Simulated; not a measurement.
**Geometry relaxation of Ta5SiH (part 1 of 3)**

Ta5SiH (slab, 7 atoms in the cell), computed with DFT PBEsol, scalar-relativistic, plane waves, PAW, no spin polarisation.

The structure derives from an entry of the Crystallography Open Database. The input holds or restrains some coordinates. Forces given for the steps count only the free coordinates. It belongs to a series of runs on one base structure; here: SiH put at a top Ta site. Figures and captions count atoms from 1; the log counts them from 0 in places.

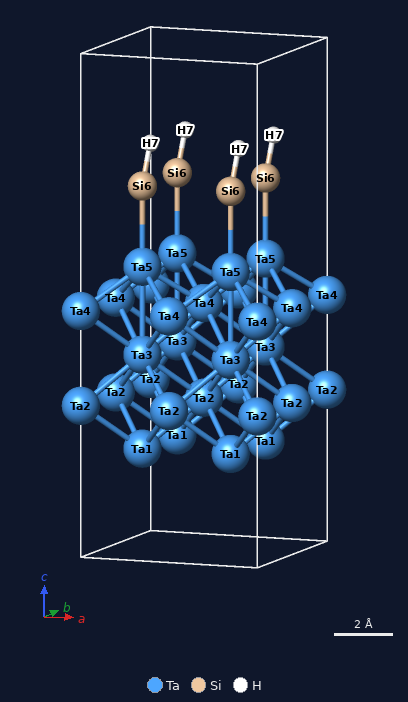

Fig. 1: The starting structure (ball-and-stick view of the 2 × 2 repeat of the cell, with the vacuum cut short, seen slightly off an axis; atoms are numbered from 1 in the order of the input). An atom can appear more than once, as a periodic image.

### Key numbers

| quantity | value |
| --- | --- |
| outcome | converged under the restraints of the input |
| electrons treated | 70 |
| free energy | −49667.4947 eV |
| work function, top face | 5.27 eV |
| work function, bottom face | 4.09 eV |
| Fermi energy | 3.366 eV |
| gap on the k-point mesh | none (metallic) |
| final volume | 290.47 Å³ |
| work function (upper face) | 5.27 eV |
| largest force (length of the vector) at the end, held atoms and coordinates included | 1.373 eV/Å |
| hardware | 2 threads of AMD EPYC (Zen 5), 32 GiB of memory available, shared host |
| wall time | 2.6 min (CPU time 5.2 min) |
| peak memory | 0.82 GiB |

### Remarks

The program warns: the exchange-correlation potential is rough where the density is thin. Spin–orbit coupling is left out, which matters for Ta.

### Input
```yaml
crystal:
  lattice:
    - [3.2805195245, 0.0, 0.0]
    - [0.0, 3.2805195245, 0.0]
    - [0.0, 0.0, 26.9910390491]
  atoms:
    - { symbol: Ta, position: [0.5, 0.5, 0.3149193325] }
    - { symbol: Ta, position: [0.0, 0.0, 0.375689863] }
    - { symbol: Ta, position: [0.5, 0.5, 0.4367096052] }
    - { symbol: Ta, position: [0.0, 0.0, 0.4984513382] }
    - { symbol: Ta, position: [0.5, 0.5, 0.5507012] }
    - { symbol: Si, position: [0.5, 0.5, 0.6551803197] }
    - { symbol: H, position: [0.5298495465, 0.6494633774, 0.7081608663] }
basis:
  ecutwfc: 420
kpoints:
  mp_grid: { grid: [9, 9, 1] }
hamiltonian:
  xc: pbesol
scf:
  occupations: { method: gaussian, width: 0.1 }
output:
  forces: true
  eigenvalues: true
  write_density: true
  write_potential: true
  elf: true
  volumetric_format: npy
relax:
  adjacent_minimum: "off"
  f_tol: 0.03
  max_steps: 70
  constraints: [{ sites: [0, 1] }]
efield:
  axis: 3
  dipole_correction: true
  ramp_width: 0.04
```

Run as:
```bash
dft run input.yaml --threads 2 --pin off --max-ram 5120MiB --backend cpu --events-out ev --progress --plain --runs-dir out
```

### Log
```
Engine: dft, x86_64-unknown-linux-gnu
Pseudopotentials: kind: paw
Pseudopotential: Ta, paw, valence charge 13, recommended cutoff 420 eV (normal), Ta.paw
Pseudopotential: Si, paw, valence charge 4, recommended cutoff 420 eV (normal), Si.paw
Pseudopotential: H, paw, valence charge 1, recommended cutoff 420 eV (normal), H.paw
Functional definition: PBEsol
  exchange = pbesol_x
  correlation = pbesol_c
Crystal: 7 atoms, lattice volume = 290.472 Å³
Basis set: ecut = 420 eV, 5731 PW (Γ), exchange–correlation on 48×48×384 points (8 copies of the dense FFT grid, shifted against one another)
Bands: 42, of which v1, the nominal top of the filled ones, is band 35 counted from 1 (34 counted from 0)
Symmetry: 1 space group operations
Space group: P1 (ITA 1), of the structure as read, at distance tolerance 6.6e-5 Å
k-points: 41 of 81 (time reversal used)
Non-local potential: Ta, projectors of the file, l = 0: 3, l = 1: 2, l = 2: 2, l = 3: 1
Non-local potential: Si, projectors of the file, l = 0: 2, l = 1: 2, l = 2: 2
Non-local potential: H, projectors of the file, l = 0: 2, l = 1: 1
PAW form: soft (Blöchl's): semilocal exchange-correlation on the pseudo side does not see the compensation charge
PAW frozen core: Ta, regenerated for the run's functional, and the local potential with it (the file was generated under x = pbe(κ = 0.804, μ = 0.2195149727645171), c = pbe(β = 0.06672455060314922))
PAW frozen core: Si, regenerated for the run's functional, and the local potential with it (the file was generated under x = pbe(κ = 0.804, μ = 0.2195149727645171), c = pbe(β = 0.06672455060314922))
PAW one-centre angular grid: Ta, 590 points (default); XC on 64 Gauss nodes
PAW one-centre angular grid: Si, 110 points (default); XC on 64 Gauss nodes
PAW one-centre angular grid: H, 110 points (default); XC on 64 Gauss nodes
Initial density: superposition of atomic densities (neutral atoms: chi_scale 0, normalization atom), corrected by the library's trained network
Initial wavefunctions: pseudopotential atomic-orbital guess
Functional: x = pbesol(κ = 0.804, μ = 0.12345679012345678), c = pbesol(β = 0.046)
SCF iter   1: F=—  HF=-49664.828688 eV  |F-HF|=—  |Δ(HF+E_count)|=         —  Δρ=6.63e-3  dr2=1.45e0  ethr=1.77e-3  p=-0.039 e·Å  D=-2.41e-2 V/Å  ΔV_dip=0.65 eV  dr2_dipole=1.53e-1  V_vac-E_F(+/−)=4.91/4.27 eV  ⟨swp⟩=8.1  Hψ=7877  notcnv=0
efield: sawtooth ramp at fractional position 0.9915 (placed from the atoms, in the widest stretch of the axis that holds none; the zero of the levels goes with the place), width 0.0400; the density the first Hamiltonian is built on has a dipole p = -0.039 e·Å; the dipole correction subtracts the counter field D = -2.41e-2 V/Å, which shifts the + side's vacuum level by +0.65 eV against the − side's; the planar-averaged density in the ramp window peaks in size at 6.2e-5 e/Å³
preconditioner: auto → LDOS  [metal: Δε(μ)=0.012 eV  Ē_g=3.857 eV  σ=0.100 eV  W_gap=0.07  n_scr=54 (ndim 8)  ℏωp=11.9 eV  f_vac=0.506  D(μ)=5.49/eV (n_scr^D=14)  β→1.0]
SCF iter   2: F=—  HF=-49664.783351 eV  |F-HF|=—  |Δ(HF+E_count)|=   4.53e-2  Δρ=4.27e-3  dr2=7.34e-1  ethr=1.77e-3  p=-0.036 e·Å  D=-2.22e-2 V/Å  ΔV_dip=0.60 eV  dr2_dipole=1.18e-1  V_vac-E_F(+/−)=4.52/3.92 eV  ⟨swp⟩=2.9  Hψ=2364  notcnv=0  defer=59
SCF iter   3: F=—  HF=-49664.757889 eV  |F-HF|=—  |Δ(HF+E_count)|=   2.55e-2  Δρ=7.69e-4  dr2=6.53e-3  ethr=1.05e-3  p=-0.032 e·Å  D=-1.99e-2 V/Å  ΔV_dip=0.54 eV  dr2_dipole=1.27e-4  V_vac-E_F(+/−)=4.60/4.06 eV  ⟨swp⟩=2.0  Hψ=1788  notcnv=0  defer=61
SCF iter   4: F=—  HF=-49664.757274 eV  |F-HF|=—  |Δ(HF+E_count)|=   6.15e-4  Δρ=2.56e-4  dr2=1.04e-3  ethr=9.33e-6  p=-0.029 e·Å  D=-1.79e-2 V/Å  ΔV_dip=0.48 eV  dr2_dipole=2.31e-5  V_vac-E_F(+/−)=4.59/4.11 eV  ⟨swp⟩=2.8  Hψ=3105  notcnv=0  defer=59
SCF iter   5: F=—  HF=-49664.757254 eV  |F-HF|=—  |Δ(HF+E_count)|=   2.01e-5  Δρ=7.13e-5  dr2=8.19e-5  ethr=1.48e-6  p=-0.028 e·Å  D=-1.76e-2 V/Å  ΔV_dip=0.48 eV  dr2_dipole=2.09e-5  V_vac-E_F(+/−)=4.60/4.12 eV  ⟨swp⟩=2.5  Hψ=2772  notcnv=0  defer=59
SCF iter   6: F=-49664.757240 eV  HF=-49664.757253 eV  |F-HF|=1.21e-5  |Δ(HF+E_count)|=   1.35e-6  Δρ=2.36e-5  dr2=1.23e-5  ethr=3.21e-8  p=-0.028 e·Å  D=-1.77e-2 V/Å  ΔV_dip=0.48 eV  dr2_dipole=1.68e-6  V_vac-E_F(+/−)=4.60/4.12 eV  ⟨swp⟩=24.0  Hψ=19655  notcnv=0
SCF 1 converged in 6 iterations: F = -49664.757240 eV  dr2 = 1.23e-5
  Residual-converged pass: ⟨swp⟩=1.1  Hψ=1890  notcnv=0  max |occ|·‖R‖ = 7.0e-9 eV (tolerance 1.0e-8 eV)  dr2=1.23e-5  dr2_onsite=2.68e-8  max |Δocc| = 4.6e-10
  greatest PAW one-centre occupation: 1.000 electrons in one spin orbital (limit 2), on the Ta atom at site 3 (counted from 0), in its partial waves of l = 0
relax step   1: F+E_penalty+E_count = -49664.75724049 eV  Δ(F+E_penalty+E_count) = +0.000e0 eV  max|allowed force component| = 1.621e0 eV/Å  Δτ_max = 0.0000 Å  (6 SCF iters, dr2 threshold 2.25e-5 eV, accepted)
Initial density: handed on by an earlier stage of this run
Initial wavefunctions: those handed on with the density
SCF iter   1: F=—  HF=-49665.237168 eV  |F-HF|=—  |Δ(HF+E_count)|=         —  Δρ=1.15e-2  dr2=2.49e0  ethr=3.10e-3  p=-0.028 e·Å  D=-1.77e-2 V/Å  ΔV_dip=0.48 eV  dr2_dipole=2.68e-1  V_vac-E_F(+/−)=4.61/4.13 eV  ⟨swp⟩=6.0  Hψ=4198  notcnv=0  defer=52
efield: sawtooth ramp at fractional position 0.9915 (handed on by an earlier solve), width 0.0400; the density the first Hamiltonian is built on has a dipole p = -0.028 e·Å; the dipole correction subtracts the counter field D = -1.77e-2 V/Å, which shifts the + side's vacuum level by +0.48 eV against the − side's; the planar-averaged density in the ramp window peaks in size at 4.8e-6 e/Å³
preconditioner: auto → LDOS  [metal: Δε(μ)=0.043 eV  Ē_g=3.787 eV  σ=0.100 eV  W_gap=0.23  n_scr=54 (ndim 8)  ℏωp=11.9 eV  f_vac=0.509  D(μ)=6.67/eV (n_scr^D=44)  β→1.0]
SCF iter   2: F=—  HF=-49665.057289 eV  |F-HF|=—  |Δ(HF+E_count)|=   1.80e-1  Δρ=5.64e-3  dr2=3.08e-1  ethr=3.10e-3  p=0.001 e·Å  D=9.16e-4 V/Å  ΔV_dip=-0.02 eV  dr2_dipole=3.96e-2  V_vac-E_F(+/−)=4.08/4.11 eV  ⟨swp⟩=3.0  Hψ=2905  notcnv=0  defer=40
SCF iter   3: F=—  HF=-49665.028647 eV  |F-HF|=—  |Δ(HF+E_count)|=   2.86e-2  Δρ=2.96e-3  dr2=1.13e-1  ethr=4.40e-4  p=-0.030 e·Å  D=-1.89e-2 V/Å  ΔV_dip=0.51 eV  dr2_dipole=3.59e-3  V_vac-E_F(+/−)=4.64/4.13 eV  ⟨swp⟩=3.0  Hψ=3200  notcnv=0  defer=41
SCF iter   4: F=—  HF=-49665.013495 eV  |F-HF|=—  |Δ(HF+E_count)|=   1.52e-2  Δρ=5.20e-4  dr2=1.93e-3  ethr=1.61e-4  p=-0.026 e·Å  D=-1.59e-2 V/Å  ΔV_dip=0.43 eV  dr2_dipole=2.37e-4  V_vac-E_F(+/−)=4.54/4.11 eV  ⟨swp⟩=2.0  Hψ=2723  notcnv=0  defer=41
SCF iter   5: F=—  HF=-49665.013622 eV  |F-HF|=—  |Δ(HF+E_count)|=   1.27e-4  Δρ=1.72e-4  dr2=2.31e-4  ethr=2.75e-6  p=-0.026 e·Å  D=-1.63e-2 V/Å  ΔV_dip=0.44 eV  dr2_dipole=5.17e-7  V_vac-E_F(+/−)=4.55/4.11 eV  ⟨swp⟩=2.9  Hψ=3021  notcnv=0  defer=41
SCF iter   6: F=-49665.013611 eV  HF=-49665.013649 eV  |F-HF|=3.84e-5  |Δ(HF+E_count)|=   2.71e-5  Δρ=4.94e-5  dr2=3.40e-5  ethr=1.43e-7  p=-0.026 e·Å  D=-1.64e-2 V/Å  ΔV_dip=0.44 eV  dr2_dipole=1.23e-5  V_vac-E_F(+/−)=4.55/4.11 eV  ⟨swp⟩=23.2  Hψ=19419  notcnv=0
SCF 2 converged in 6 iterations: F = -49665.013611 eV  dr2 = 3.40e-5
relax step   2: F+E_penalty+E_count = -49665.01361057 eV  Δ(F+E_penalty+E_count) = -2.564e-1 eV  max|allowed force component| = 3.673e-1 eV/Å  Δτ_max = 0.1965 Å  (6 SCF iters, dr2 threshold 1.00e-4 eV, accepted)
[... from here on the SCF iterations and repeated set-up lines of each step are left out, up to the last step ...]
SCF 3 converged in 6 iterations: F = -49665.087782 eV  dr2 = 3.22e-6
relax step   3: F+E_penalty+E_count = -49665.08778234 eV  Δ(F+E_penalty+E_count) = -7.417e-2 eV  max|allowed force component| = 3.435e-1 eV/Å  Δτ_max = 0.1902 Å  (6 SCF iters, dr2 threshold 8.43e-6 eV, accepted)
SCF 4 converged in 7 iterations: F = -49665.173350 eV  dr2 = 5.38e-8
relax step   4: F+E_penalty+E_count = -49665.17335009 eV  Δ(F+E_penalty+E_count) = -8.557e-2 eV  max|allowed force component| = 3.359e-1 eV/Å  Δτ_max = 0.1954 Å  (7 SCF iters, dr2 threshold 7.37e-6 eV, accepted)
SCF 5 converged in 4 iterations: F = -49665.296958 eV  dr2 = 4.72e-5
relax step   5: F+E_penalty+E_count = -49665.29695825 eV  Δ(F+E_penalty+E_count) = -1.236e-1 eV  max|allowed force component| = 3.817e-1 eV/Å  Δτ_max = 0.1965 Å  (4 SCF iters, dr2 threshold 9.86e-5 eV, accepted)
SCF 6 converged in 4 iterations: F = -49665.474948 eV  dr2 = 4.45e-5
relax step   6: F+E_penalty+E_count = -49665.47494817 eV  Δ(F+E_penalty+E_count) = -1.780e-1 eV  max|allowed force component| = 4.412e-1 eV/Å  Δτ_max = 0.1971 Å  (4 SCF iters, dr2 threshold 1.00e-4 eV, accepted)
SCF 7 converged in 5 iterations: F = -49665.697509 eV  dr2 = 2.13e-5
relax step   7: F+E_penalty+E_count = -49665.69750899 eV  Δ(F+E_penalty+E_count) = -2.226e-1 eV  max|allowed force component| = 4.561e-1 eV/Å  Δτ_max = 0.1964 Å  (5 SCF iters, dr2 threshold 1.00e-4 eV, accepted)
SCF 8 converged in 6 iterations: F = -49665.885976 eV  dr2 = 2.14e-6
relax step   8: F+E_penalty+E_count = -49665.88597554 eV  Δ(F+E_penalty+E_count) = -1.885e-1 eV  max|allowed force component| = 4.079e-1 eV/Å  Δτ_max = 0.1992 Å  (6 SCF iters, dr2 threshold 1.00e-4 eV, accepted)
SCF 9 converged in 5 iterations: F = -49666.033756 eV  dr2 = 6.75e-6
relax step   9: F+E_penalty+E_count = -49666.03375576 eV  Δ(F+E_penalty+E_count) = -1.478e-1 eV  max|allowed force component| = 3.739e-1 eV/Å  Δτ_max = 0.1949 Å  (5 SCF iters, dr2 threshold 1.00e-4 eV, accepted)
SCF 10 converged in 5 iterations: F = -49666.270783 eV  dr2 = 7.67e-6
relax step  10: F+E_penalty+E_count = -49666.27078349 eV  Δ(F+E_penalty+E_count) = -2.370e-1 eV  max|allowed force component| = 5.830e-1 eV/Å  Δτ_max = 0.1960 Å  (5 SCF iters, dr2 threshold 1.00e-4 eV, accepted)
SCF 11 converged in 5 iterations: F = -49666.611591 eV  dr2 = 9.15e-6
relax step  11: F+E_penalty+E_count = -49666.61159149 eV  Δ(F+E_penalty+E_count) = -3.408e-1 eV  max|allowed force component| = 7.268e-1 eV/Å  Δτ_max = 0.1950 Å  (5 SCF iters, dr2 threshold 1.00e-4 eV, accepted)
SCF 12 converged in 5 iterations: F = -49666.953227 eV  dr2 = 1.90e-5
relax step  12: F+E_penalty+E_count = -49666.95322675 eV  Δ(F+E_penalty+E_count) = -3.416e-1 eV  max|allowed force component| = 6.894e-1 eV/Å  Δτ_max = 0.1949 Å  (5 SCF iters, dr2 threshold 1.00e-4 eV, accepted)
SCF 13 converged in 5 iterations: F = -49667.147486 eV  dr2 = 4.48e-5
relax step  13: F+E_penalty+E_count = -49667.14748572 eV  Δ(F+E_penalty+E_count) = -1.943e-1 eV  max|allowed force component| = 3.319e-1 eV/Å  Δτ_max = 0.1949 Å  (5 SCF iters, dr2 threshold 1.00e-4 eV, accepted)
SCF 14 converged in 5 iterations: F = -49667.288529 eV  dr2 = 1.00e-5
relax step  14: F+E_penalty+E_count = -49667.28852936 eV  Δ(F+E_penalty+E_count) = -1.410e-1 eV  max|allowed force component| = 2.338e-1 eV/Å  Δτ_max = 0.1985 Å  (5 SCF iters, dr2 threshold 2.55e-5 eV, accepted)
SCF 15 converged in 5 iterations: F = -49667.392727 eV  dr2 = 1.08e-5
relax step  15: F+E_penalty+E_count = -49667.39272750 eV  Δ(F+E_penalty+E_count) = -1.042e-1 eV  max|allowed force component| = 1.611e-1 eV/Å  Δτ_max = 0.2000 Å  (5 SCF iters, dr2 threshold 1.27e-5 eV, accepted)
SCF 16 converged in 5 iterations: F = -49667.458392 eV  dr2 = 7.30e-6
relax step  16: F+E_penalty+E_count = -49667.45839186 eV  Δ(F+E_penalty+E_count) = -6.566e-2 eV  max|allowed force component| = 8.980e-2 eV/Å  Δτ_max = 0.2000 Å  (5 SCF iters, dr2 threshold 1.23e-5 eV, accepted)
SCF 17 converged in 6 iterations: F = -49667.489293 eV  dr2 = 4.75e-7
relax step  17: F+E_penalty+E_count = -49667.48929288 eV  Δ(F+E_penalty+E_count) = -3.090e-2 eV  max|allowed force component| = 3.398e-2 eV/Å  Δτ_max = 0.2000 Å  (6 SCF iters, dr2 threshold 2.50e-6 eV, accepted)
```
